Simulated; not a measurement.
# LiBr3: what a guessed cell relaxes into

Where does this trial cell of LiBr3 go when cell and atoms are let free?

Computed with an electronic-structure code (DFT PBE, scalar-relativistic, plane waves, PAW, unless a step's input says otherwise).

### 1 The system as given

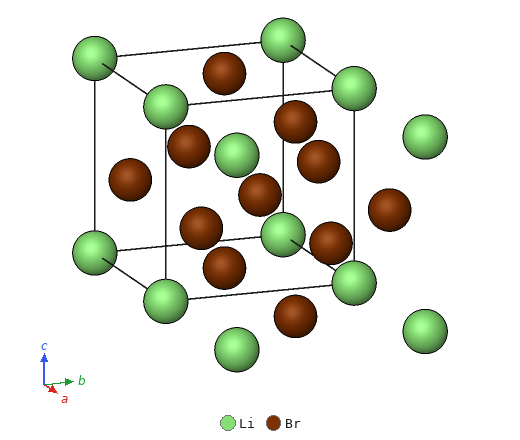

Start, viewed slightly off an axis; lithium green, bromine brown. 2×1×1 cells are drawn. Atoms on the faces are drawn again on the opposite ones.

As a file:

```xyz
4
Lattice="4.9117 0.0000 0.0000 0.0000 4.9117 0.0000 0.0000 0.0000 4.9117" Properties=species:S:1:pos:R:3 pbc="T T T"
Li    0.0000    0.0000    0.0000
Br    0.0000    2.4558    2.4558
Br    2.4558    0.0000    2.4558
Br    2.4558    2.4558    0.0000
```

A structure generator made this guess: species swapped into a database cell of CoPd3 (Pm-3m, No. 221), with Li on the Co sites and Br on the Pd sites. The dimensions are guesses.

### 2 A first look at the guess

Input file input.yaml:

```yaml
crystal:
  lattice:
    - [4.91165629, 0.0, 0.0]
    - [0.0, 4.91165629, 0.0]
    - [0.0, 0.0, 4.91165629]
  atoms:
    - { symbol: Li, position: [0.0, 0.0, 0.0] }
    - { symbol: Br, position: [0.0, 0.5, 0.5] }
    - { symbol: Br, position: [0.5, 0.0, 0.5] }
    - { symbol: Br, position: [0.5, 0.5, 0.0] }
basis:
  ecutwfc: 420
kpoints:
  mp_grid: { grid: [4, 4, 4] }
hamiltonian:
  xc: pbe
scf:
  occupations: { method: gaussian, width: 0.1 }
  lower_state_search: "off"
output:
  forces: true
  stress: true
  eigenvalues: true
```

Launch:

```sh
> dft run input.yaml --threads 1 --pin off --max-ram 2048MiB --backend cpu --events-out ev --progress --plain --runs-dir out
```

Log, cut to the lines that bear on the results:

```text
Warning: RAYON_NUM_THREADS=1 ignored (pool sized by the plan → 1); use --threads N
[...]
Pseudopotentials: kind: paw
Pseudopotential: Li, paw, valence charge 3, recommended cutoff 420 eV (normal), Li.paw
Pseudopotential: Br, paw, valence charge 7, recommended cutoff 420 eV (normal), Br.paw
Functional definition: PBE
[...]
Crystal: 4 atoms, lattice volume = 118.491 Å³
Basis set: ecut = 420 eV, 2325 PW (Γ), exchange–correlation on 72×72×72 points (8 copies of the dense FFT grid, shifted against one another)
Bands: 16, of which v1, the nominal top of the filled ones, is band 12 counted from 1 (11 counted from 0)
Symmetry: 48 space group operations
Space group: Pm-3m (ITA 221), of the structure as read, at distance tolerance 4.9e-5 Å
k-points: 10 of 64
[...]
SCF iter   1: F=—  HF=-8555.068177 eV  |F-HF|=—  |Δ(HF+E_count)|=         —  Δρ=6.81e-4  dr2=4.75e-4  ethr=1.77e-3  ⟨swp⟩=7.8  Hψ=902  notcnv=0
[...]
SCF iter   6: F=-8555.068516 eV  HF=-8555.068516 eV  |F-HF|=2.00e-9  |Δ(HF+E_count)|=   8.95e-8  Δρ=3.15e-6  dr2=2.51e-8  ethr=4.17e-10  ⟨swp⟩=6.2  Hψ=792  notcnv=0
[...]
SCF converged after 6 iterations
Free energy (F): -8555.068516 eV
[...]
E sigma→0 (E₀):  -8555.049546 eV
Entropy (-TS):   -0.037940 eV (-9.485 meV/atom)
Fermi energy:    1.715831 eV
[...]
--- Forces (eV/Å), atoms counted from 1 ---
  atom   1  Li     0.00000000     0.00000000     0.00000000
  atom   2  Br     0.00000000     0.00000000     0.00000000
  atom   3  Br     0.00000000    -0.00000000    -0.00000000
  atom   4  Br    -0.00000000     0.00000000    -0.00000000
[...]
--- Stress (GPa, compression-positive) ---
       -1.764966       0.000000       0.000000
        0.000000      -1.764966       0.000000
        0.000000       0.000000      -1.764966
  P = ⅓ Tr σ = -1.7650 GPa (-17.650 kbar)
--- Band table (eV; the first three rows and the last of 10) ---
  k-point 0: bands = ["-45.1344", "-12.5514", "-11.4426", "-11.4426", "-1.2083", "-1.2083", "-1.2083", "0.8099", "0.8099", "0.8099", "1.8309", "1.8309", "1.8309", "4.9788", "8.7608", "8.9191"]
[...]
```

It took 2 s on 1 thread of Arm Neoverse V1, shared host; peak memory 0.31 GiB.

Read-out: pressure -1.8 GPa, largest force 0.00 eV/Å, gap on this mesh none (metal). The coarse relaxation is skipped.

### 3 Final relaxation

input.yaml, as its differences from that of step 2:

```diff
@@ -13,3 +13,3 @@
 kpoints:
-  mp_grid: { grid: [4, 4, 4] }
+  mp_grid: { grid: [10, 10, 10] }
 hamiltonian:
@@ -18,3 +18,2 @@
   occupations: { method: gaussian, width: 0.1 }
-  lower_state_search: "off"
 output:
@@ -23 +22,6 @@
   eigenvalues: true
+relax:
+  adjacent_minimum: "off"
+  f_tol: 0.01
+  max_steps: 80
+  cell: { stress_tol: 0.05 }
```

Launch:

```sh
> dft run input.yaml --threads 1 --pin off --max-ram 2048MiB --backend cpu --events-out ev --progress --plain --runs-dir out
```

Log:

```text
Warning: RAYON_NUM_THREADS=1 ignored (pool sized by the plan → 1); use --threads N
Engine: dft, aarch64-unknown-linux-gnu
Pseudopotentials: kind: paw
Pseudopotential: Li, paw, valence charge 3, recommended cutoff 420 eV (normal), Li.paw
Pseudopotential: Br, paw, valence charge 7, recommended cutoff 420 eV (normal), Br.paw
Functional definition: PBE
  parameter kappa = 0.804
  parameter beta = 0.06672455060314922
  exchange = pbe_x(kappa = kappa, mu = beta*pi^2/3)
  correlation = pbe_c(beta = beta)
Crystal: 4 atoms, lattice volume = 118.491 Å³
Basis set: ecut = 420 eV, 2325 PW (Γ), exchange–correlation on 72×72×72 points (8 copies of the dense FFT grid, shifted against one another)
Bands: 16, of which v1, the nominal top of the filled ones, is band 12 counted from 1 (11 counted from 0)
Symmetry: 48 space group operations
Space group: Pm-3m (ITA 221), of the structure as read, at distance tolerance 4.9e-5 Å
k-points: 56 of 1000
Non-local potential: Li, projectors of the file, l = 0: 3, l = 1: 2, l = 2: 1
Non-local potential: Br, projectors of the file, l = 0: 2, l = 1: 2, l = 2: 2
PAW form: soft (Blöchl's): semilocal exchange-correlation on the pseudo side does not see the compensation charge
PAW one-centre angular grid: Li, 110 points (default); XC on 64 Gauss nodes
PAW one-centre angular grid: Br, 110 points (default); XC on 64 Gauss nodes
Initial density: superposition of atomic densities (neutral atoms: chi_scale 0, normalization atom), corrected by the library's trained network
Initial wavefunctions: pseudopotential atomic-orbital guess
Functional: x = pbe(κ = 0.804, μ = 0.2195149727645171), c = pbe(β = 0.06672455060314922)
SCF iter   1: F=—  HF=-8555.037393 eV  |F-HF|=—  |Δ(HF+E_count)|=         —  Δρ=3.47e-4  dr2=1.57e-4  ethr=1.77e-3  ⟨swp⟩=7.8  Hψ=5045  notcnv=0
preconditioner: auto → Kerker (q_TF=auto, 2.091 Å⁻¹)  [metal: Δε(μ)=0.006 eV  Ē_g=9.359 eV  σ=0.100 eV  W_gap=0.04  n_scr=18 (ndim 8)  ℏωp=16.0 eV  f_vac=0.000  D(μ)=9.84/eV (n_scr^D=122)]
SCF iter   2: F=—  HF=-8555.037746 eV  |F-HF|=—  |Δ(HF+E_count)|=   3.53e-4  Δρ=2.26e-4  dr2=1.12e-4  ethr=6.55e-7  ⟨swp⟩=3.4  Hψ=2630  notcnv=0
SCF iter   3: F=—  HF=-8555.037815 eV  |F-HF|=—  |Δ(HF+E_count)|=   6.88e-5  Δρ=7.78e-5  dr2=2.22e-5  ethr=4.67e-7  ⟨swp⟩=2.3  Hψ=1466  notcnv=0
SCF iter   4: F=—  HF=-8555.037756 eV  |F-HF|=—  |Δ(HF+E_count)|=   5.89e-5  Δρ=3.16e-5  dr2=3.06e-6  ethr=9.25e-8  ⟨swp⟩=2.4  Hψ=1225  notcnv=0
SCF iter   5: F=—  HF=-8555.037757 eV  |F-HF|=—  |Δ(HF+E_count)|=   1.27e-6  Δρ=9.30e-6  dr2=1.70e-7  ethr=1.28e-8  ⟨swp⟩=2.5  Hψ=1465  notcnv=0
SCF iter   6: F=-8555.037757 eV  HF=-8555.037757 eV  |F-HF|=1.07e-8  |Δ(HF+E_count)|=   3.06e-7  Δρ=2.89e-6  dr2=1.82e-8  ethr=4.17e-10  ⟨swp⟩=6.1  Hψ=4246  notcnv=0
SCF 1 converged in 6 iterations: F = -8555.037757 eV  dr2 = 1.82e-8
relax step   1: F+E_penalty+E_count = -8555.03775732 eV  Δ(F+E_penalty+E_count) = +0.000e0 eV  max|allowed force component| = 6.094e-29 eV/Å  Δτ_max = 0.0000 Å  P = -1.647 GPa  Ω = 118.491 Å³  (6 SCF iters, dr2 threshold 1.00e-7 eV, accepted)
Crystal: 4 atoms, lattice volume = 111.862 Å³
Basis set: ecut = 420 eV, 2109 PW (Γ), exchange–correlation on 72×72×72 points (8 copies of the dense FFT grid, shifted against one another)
Initial density: handed on by an earlier stage of this run
Initial wavefunctions: those handed on with the density
iter 1 solved again at ethr=1.20e-5 eV; its pass at ethr=3.10e-3 eV (dr2=2.87e-3 eV) is discarded
SCF iter   1: F=—  HF=-8555.091401 eV  |F-HF|=—  |Δ(HF+E_count)|=         —  Δρ=9.40e-4  dr2=2.89e-3  ethr=1.20e-5  ⟨swp⟩=2.4  Hψ=6423  notcnv=0
preconditioner: auto → Kerker (q_TF=auto, 2.111 Å⁻¹)  [metal: Δε(μ)=0.011 eV  Ē_g=9.510 eV  σ=0.100 eV  W_gap=0.06  n_scr=18 (ndim 8)  ℏωp=16.5 eV  f_vac=0.000  D(μ)=8.73/eV (n_scr^D=92)]
SCF iter   2: F=—  HF=-8555.090822 eV  |F-HF|=—  |Δ(HF+E_count)|=   5.79e-4  Δρ=5.84e-4  dr2=1.47e-3  ethr=1.20e-5  ⟨swp⟩=1.0  Hψ=896  notcnv=0
SCF iter   3: F=—  HF=-8555.090240 eV  |F-HF|=—  |Δ(HF+E_count)|=   5.82e-4  Δρ=2.21e-4  dr2=1.91e-4  ethr=6.11e-6  ⟨swp⟩=1.5  Hψ=1017  notcnv=0
SCF iter   4: F=—  HF=-8555.090177 eV  |F-HF|=—  |Δ(HF+E_count)|=   6.29e-5  Δρ=6.95e-5  dr2=7.37e-6  ethr=7.96e-7  ⟨swp⟩=2.3  Hψ=1399  notcnv=0
iter 5 did not close the SCF: its close was put off for the readings that it lacked (scf_convergence_deferred on its scf_iter line)
SCF iter   5: F=-8555.090194 eV  HF=-8555.090193 eV  |F-HF|=5.69e-7  |Δ(HF+E_count)|=   1.58e-5  Δρ=1.11e-5  dr2=1.65e-7  ethr=3.07e-8  ⟨swp⟩=2.1  Hψ=1380  notcnv=0
SCF iter   6: F=-8555.090194 eV  HF=-8555.090194 eV  |F-HF|=2.10e-8  |Δ(HF+E_count)|=   6.42e-7  Δρ=2.90e-6  dr2=1.49e-8  ethr=6.89e-10  ⟨swp⟩=3.0  Hψ=3818  notcnv=0
SCF 2 converged in 6 iterations: F = -8555.090194 eV  dr2 = 1.49e-8
relax step   2: F+E_penalty+E_count = -8555.09019388 eV  Δ(F+E_penalty+E_count) = -5.244e-2 eV  max|allowed force component| = 1.888e-29 eV/Å  Δτ_max = 0.0000 Å  P = -0.815 GPa  Ω = 111.862 Å³  energy of the carried Pulay correction = +3.491e-4 eV  (6 SCF iters, dr2 threshold 4.00e-7 eV, accepted)
Crystal: 4 atoms, lattice volume = 106.061 Å³
Basis set: ecut = 420 eV, 2103 PW (Γ), exchange–correlation on 72×72×72 points (8 copies of the dense FFT grid, shifted against one another)
iter 1 solved again at ethr=1.00e-5 eV; its pass at ethr=3.10e-3 eV (dr2=2.41e-3 eV) is discarded
SCF iter   1: F=—  HF=-8555.103001 eV  |F-HF|=—  |Δ(HF+E_count)|=         —  Δρ=8.74e-4  dr2=2.40e-3  ethr=1.00e-5  ⟨swp⟩=2.4  Hψ=6383  notcnv=0
preconditioner: auto → Kerker (q_TF=auto, 2.130 Å⁻¹)  [metal: Δε(μ)=0.001 eV  Ē_g=9.674 eV  σ=0.100 eV  W_gap=0.01  n_scr=18 (ndim 8)  ℏωp=16.9 eV  f_vac=0.000  D(μ)=7.81/eV (n_scr^D=80)]
SCF iter   2: F=—  HF=-8555.102516 eV  |F-HF|=—  |Δ(HF+E_count)|=   4.86e-4  Δρ=5.62e-4  dr2=1.25e-3  ethr=1.00e-5  ⟨swp⟩=1.0  Hψ=896  notcnv=0
SCF iter   3: F=—  HF=-8555.102014 eV  |F-HF|=—  |Δ(HF+E_count)|=   5.01e-4  Δρ=2.08e-4  dr2=1.41e-4  ethr=5.23e-6  ⟨swp⟩=2.0  Hψ=1331  notcnv=0
SCF iter   4: F=—  HF=-8555.101988 eV  |F-HF|=—  |Δ(HF+E_count)|=   2.60e-5  Δρ=6.05e-5  dr2=4.48e-6  ethr=5.86e-7  ⟨swp⟩=2.2  Hψ=1502  notcnv=0
iter 5 did not close the SCF: its close was put off for the readings that it lacked (scf_convergence_deferred on its scf_iter line)
SCF iter   5: F=-8555.101999 eV  HF=-8555.101998 eV  |F-HF|=4.70e-7  |Δ(HF+E_count)|=   9.97e-6  Δρ=1.13e-5  dr2=1.93e-7  ethr=1.87e-8  ⟨swp⟩=2.2  Hψ=1439  notcnv=0
SCF iter   6: F=-8555.101999 eV  HF=-8555.101999 eV  |F-HF|=2.24e-8  |Δ(HF+E_count)|=   5.24e-7  Δρ=3.28e-6  dr2=1.83e-8  ethr=8.03e-10  ⟨swp⟩=3.0  Hψ=3588  notcnv=0
SCF 3 converged in 6 iterations: F = -8555.101999 eV  dr2 = 1.83e-8
relax step   3: F+E_penalty+E_count = -8555.10199868 eV  Δ(F+E_penalty+E_count) = -1.180e-2 eV  max|allowed force component| = 2.157e-30 eV/Å  Δτ_max = 0.0000 Å  P = +0.240 GPa  Ω = 106.061 Å³  energy of the carried Pulay correction = +6.714e-4 eV  (6 SCF iters, dr2 threshold 4.00e-7 eV, accepted)
Crystal: 4 atoms, lattice volume = 107.328 Å³
iter 1 solved again at ethr=5.02e-7 eV; its pass at ethr=3.10e-3 eV (dr2=1.21e-4 eV) is discarded
SCF iter   1: F=—  HF=-8555.102845 eV  |F-HF|=—  |Δ(HF+E_count)|=         —  Δρ=1.97e-4  dr2=1.25e-4  ethr=5.02e-7  ⟨swp⟩=3.8  Hψ=6320  notcnv=0
preconditioner: auto → Kerker (q_TF=auto, 2.126 Å⁻¹)  [metal: Δε(μ)=0.012 eV  Ē_g=9.666 eV  σ=0.100 eV  W_gap=0.07  n_scr=18 (ndim 8)  ℏωp=16.8 eV  f_vac=0.000  D(μ)=8.03/eV (n_scr^D=80)]
SCF iter   2: F=—  HF=-8555.102802 eV  |F-HF|=—  |Δ(HF+E_count)|=   4.32e-5  Δρ=1.28e-4  dr2=6.58e-5  ethr=5.02e-7  ⟨swp⟩=1.0  Hψ=896  notcnv=0
SCF iter   3: F=—  HF=-8555.102777 eV  |F-HF|=—  |Δ(HF+E_count)|=   2.56e-5  Δρ=4.84e-5  dr2=7.11e-6  ethr=2.74e-7  ⟨swp⟩=2.0  Hψ=1370  notcnv=0
SCF iter   4: F=—  HF=-8555.102776 eV  |F-HF|=—  |Δ(HF+E_count)|=   4.06e-7  Δρ=1.35e-5  dr2=2.41e-7  ethr=2.96e-8  ⟨swp⟩=2.1  Hψ=1483  notcnv=0
iter 5 did not close the SCF: its close was put off for the readings that it lacked (scf_convergence_deferred on its scf_iter line)
SCF iter   5: F=-8555.102777 eV  HF=-8555.102777 eV  |F-HF|=2.37e-8  |Δ(HF+E_count)|=   5.00e-7  Δρ=2.84e-6  dr2=1.20e-8  ethr=1.01e-9  ⟨swp⟩=2.1  Hψ=1400  notcnv=0
SCF iter   6: F=-8555.102777 eV  HF=-8555.102777 eV  |F-HF|=1.18e-9  |Δ(HF+E_count)|=   2.69e-8  Δρ=8.04e-7  dr2=1.16e-9  ethr=5.01e-11  ⟨swp⟩=1.8  Hψ=2982  notcnv=0
SCF 4 converged in 6 iterations: F = -8555.102777 eV  dr2 = 1.16e-9
relax step   4: F+E_penalty+E_count = -8555.10277685 eV  Δ(F+E_penalty+E_count) = -7.782e-4 eV  max|allowed force component| = 1.927e-30 eV/Å  Δτ_max = 0.0000 Å  P = -0.022 GPa  Ω = 107.328 Å³  energy of the carried Pulay correction = +5.996e-4 eV  (6 SCF iters, dr2 threshold 1.44e-7 eV, accepted)
Basis set: ecut = 420 eV, 2103 PW (Γ), exchange–correlation on 64×64×64 points (8 copies of the dense FFT grid, shifted against one another)
Initial wavefunctions: pseudopotential atomic-orbital guess (no wavefunctions were taken with the density)
iter 1 solved again at ethr=1.12e-6 eV; its pass at ethr=3.10e-3 eV (dr2=2.68e-4 eV) is discarded
SCF iter   1: F=—  HF=-8555.101996 eV  |F-HF|=—  |Δ(HF+E_count)|=         —  Δρ=4.64e-5  dr2=3.40e-7  ethr=1.12e-6  ⟨swp⟩=3.6  Hψ=7621  notcnv=0
eigensolver tolerance schedule: the retry pair's looser diagonalisation over-reported the residual by 787.56 of it (diagonalisation noise at 0.40 of the residual, at the tolerance the schedule requests for it); recorded, not acted on — ethr = c·dr2/N_el stays at c = 1.0e-1
preconditioner: auto → Kerker (q_TF=auto, 2.126 Å⁻¹)  [metal: Δε(μ)=0.010 eV  Ē_g=9.660 eV  σ=0.100 eV  W_gap=0.06  n_scr=18 (ndim 8)  ℏωp=16.8 eV  f_vac=0.000  D(μ)=8.02/eV (n_scr^D=80)]
SCF iter   2: F=—  HF=-8555.102022 eV  |F-HF|=—  |Δ(HF+E_count)|=   2.56e-5  Δρ=2.48e-5  dr2=9.39e-8  ethr=1.42e-9  ⟨swp⟩=2.6  Hψ=1738  notcnv=0
SCF iter   3: F=—  HF=-8555.102022 eV  |F-HF|=—  |Δ(HF+E_count)|=   6.09e-7  Δρ=1.17e-6  dr2=4.90e-10  ethr=3.91e-10  ⟨swp⟩=2.0  Hψ=1508  notcnv=0
SCF iter   4: F=—  HF=-8555.102022 eV  |F-HF|=—  |Δ(HF+E_count)|=  7.29e-10  Δρ=2.58e-7  dr2=5.86e-11  ethr=2.04e-12  ⟨swp⟩=2.0  Hψ=1607  notcnv=0
iter 5 did not close the SCF: its close was put off for the readings that it lacked (scf_convergence_deferred on its scf_iter line)
SCF iter   5: F=-8555.102022 eV  HF=-8555.102022 eV  |F-HF|=9.09e-12  |Δ(HF+E_count)|=  1.04e-10  Δρ=7.32e-8  dr2=1.31e-11  ethr=1.00e-12  ⟨swp⟩=1.0  Hψ=896  notcnv=0
SCF iter   6: F=-8555.102022 eV  HF=-8555.102022 eV  |F-HF|=0.00e0  |Δ(HF+E_count)|=  1.09e-11  Δρ=2.19e-8  dr2=1.48e-12  ethr=1.00e-12  ⟨swp⟩=3.0  Hψ=3133  notcnv=0
SCF 5 converged in 6 iterations: F = -8555.102022 eV  dr2 = 1.48e-12
relax step   5: F+E_penalty+E_count = -8555.10202247 eV  Δ(F+E_penalty+E_count) = +7.544e-4 eV  max|allowed force component| = 1.245e-30 eV/Å  Δτ_max = 0.0000 Å  P = -0.018 GPa  Ω = 107.328 Å³  stress off target by 1.85e-2 GPa  SCF on the basis re-selected at this cell (its energy is not comparable with the rows above)  (6 SCF iters)
basis re-selected at this cell: Δ(F+E_penalty+E_count) = +7.544e-4 eV, ΔP = +0.003 GPa vs the last step (what re-selecting the basis moved, of the pressure what is left beyond the Pulay correction that the steps carried, after the strain that the cell walked since its last selection, with what the two solves' SCF thresholds leave and, on support functions, any second-order correction that the steps lacked; it is no measure of the basis error at this ecutwfc). The dense FFT grid was sized anew with the basis: this SCF ran on 32×32×32 points, the steps before it on 36×36×36, so part of this shift can come from that change (see relax.cell in the input reference). This SCF's stress stands 1.85e-2 GPa from its target on what of the cell is left free (relax.cell.stress_tol is 5.00e-2 GPa) and its largest allowed force component is 1.24e-30 eV/Å (relax.f_tol is 1.00e-2 eV/Å): within both
SCF converged after 6 iterations
Free energy (F): -8555.102022 eV
Harris-Foulkes:  -8555.102022 eV  (|F-HF|=0.00e0)
Internal energy: -8555.061911 eV  (E = F + TS)
E sigma→0 (E₀):  -8555.081967 eV
Entropy (-TS):   -0.040111 eV (-10.028 meV/atom)
Fermi energy:    2.702905 eV
--- Per-component energies (eV) ---
  E_band       = -141.842612
  E_kinetic    = 416.451774
  E_local      = -724.163109  (includes V_loc(G=0)·N_el)
  E_nonlocal   = 177.126572
  E_hartree    = 177.826573
  E_xc         = -799.485924
  E_vxc        = -318.580910  (∫ρ·V_xc dr)
  E_paw        = -6761.582024  (= ΣΔE_a)
  E_vpaw       = -48.330088  (= ΣTr[D̂ρ^β])
  E_aug_tail   = 0.000013  (compensation charges beyond the density's cutoff)
  E_ewald      = -1041.235786
  E_smearing   = -0.040111  (= −TS)
  E_closure    = -0.000000  (closes the sum)
  Σ components = -8555.102022   (vs F -8555.102022, Δ=0.00e0)
--- Forces (eV/Å), atoms counted from 1 ---
  atom   1  Li    -0.00000000    -0.00000000    -0.00000000
  atom   2  Br     0.00000000    -0.00000000     0.00000000
  atom   3  Br     0.00000000     0.00000000     0.00000000
  atom   4  Br    -0.00000000    -0.00000000    -0.00000000
  max |Σ_I F_I| component: 9.94e-31 eV/Å
--- Stress (GPa, compression-positive) ---
       -0.018479      -0.000000       0.000000
       -0.000000      -0.018479      -0.000000
        0.000000      -0.000000      -0.018479
  P = ⅓ Tr σ = -0.0185 GPa (-0.185 kbar)
--- Band table (eV; the first three rows and the last of 56) ---
  k-point 0: bands = ["-44.0834", "-12.0422", "-10.6124", "-10.6124", "-0.7278", "-0.7278", "-0.7278", "1.6412", "1.6412", "1.6412", "2.8261", "2.8261", "2.8261", "5.8733", "9.6800", "9.7594"]
  k-point 1: bands = ["-44.0834", "-12.0154", "-10.6491", "-10.6103", "-0.6865", "-0.6865", "-0.6795", "1.5931", "1.6033", "1.6033", "2.6575", "2.7774", "2.7774", "6.0161", "9.6599", "9.8768"]
  k-point 2: bands = ["-44.0834", "-11.9376", "-10.7525", "-10.6049", "-0.5668", "-0.5668", "-0.5363", "1.4723", "1.4785", "1.4785", "2.2402", "2.6701", "2.6701", "6.3821", "9.4172", "10.3783"]
  k-point 55: bands = ["-44.0834", "-11.0708", "-11.0708", "-11.0708", "-1.7315", "-0.9007", "-0.9007", "-0.9007", "2.9389", "2.9389", "2.9389", "2.9457", "2.9457", "6.1700", "11.2201", "11.2201"]
--- Relaxed structure (4 steps of the walk, 4 accepted, 1 SCFs on fresh bases) ---
  F+E_penalty+E_count = -8555.10202247 eV   max|allowed force component| = 1.245e-30 eV/Å   (the final SCF, on the basis selected at the relaxed cell)
  cell:  # Å, volume = 107.3283 Å³
    - [4.752310553482302, 1.4123486258839729e-33, 0.0]
    - [2.9209937489873083e-33, 4.752310553482302, 1.0271626370065257e-33]
    - [0.0, 8.9876730738071e-34, 4.752310553482302]
  atoms:
    - { symbol: Li, position: [6.224812173715652e-34, -1.9605707633864283e-35, -6.371854980972514e-35] }
    - { symbol: Br, position: [-3.1205751317205774e-34, 0.5, 0.5] }
    - { symbol: Br, position: [0.5, 1.241694816809433e-34, 0.5] }
    - { symbol: Br, position: [0.5, 0.5, -4.9014269085015425e-36] }
```

Run time: 34 s. Hardware: 1 thread of Arm Neoverse V1, shared host; peak memory 0.4 GiB.

Relaxation path:

| step | energy from step 1 (eV/cell) | largest force component (eV/Å) | pressure (GPa) | volume (Å³) |
| --- | --- | --- | --- | --- |
| 1 | 0.0000 | 0.0000 | -1.65 | 118.49 |
| 2 | -0.0524 | 0.0000 | -0.81 | 111.86 |
| 3 | -0.0642 | 0.0000 | 0.24 | 106.06 |
| 4 | -0.0650 | 0.0000 | -0.02 | 107.33 |
| 5 | -0.0643 | 0.0000 | -0.02 | 107.33 |

Step 1 is the start. Step 5 repeats the geometry before it on a plane-wave basis chosen anew for that cell, so its energy need not be comparable with the rows above.

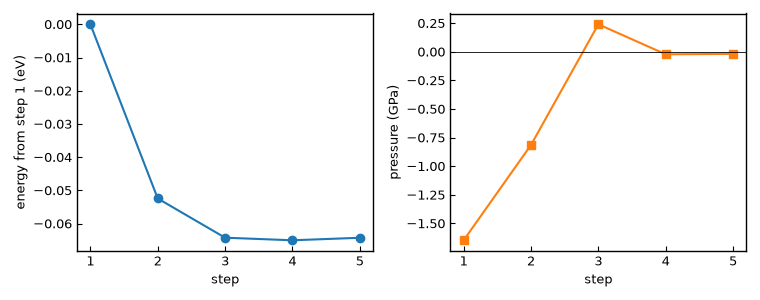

Energy and pressure along the relaxation.

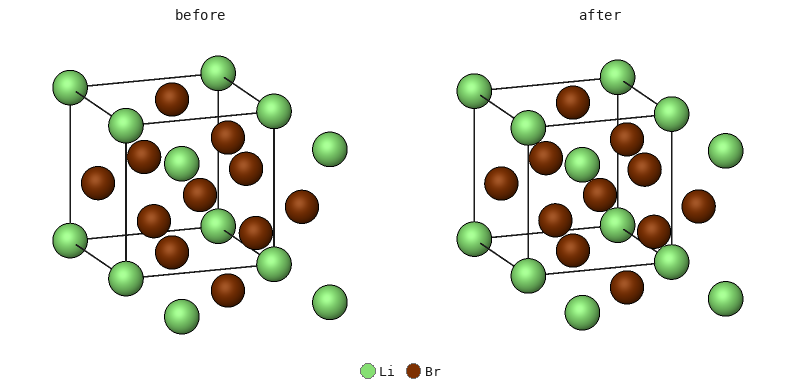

Before and after, at one scale.

|  | before | after | change |
| --- | --- | --- | --- |
| a (Å) | 4.912 | 4.752 | -3.2 % |
| b (Å) | 4.912 | 4.752 | -3.2 % |
| c (Å) | 4.912 | 4.752 | -3.2 % |
| volume (Å³/atom) | 29.62 | 26.83 | -9.4 % |
| shortest distance (Å) | 3.473 | 3.360 | -3.2 % |
| space group (0.01 Å) | Pm-3m | Pm-3m | same |

Forces and stress were held to the start's 48 operations: a distortion of lower symmetry was not tested.

(Continued in part 2 of 2.)
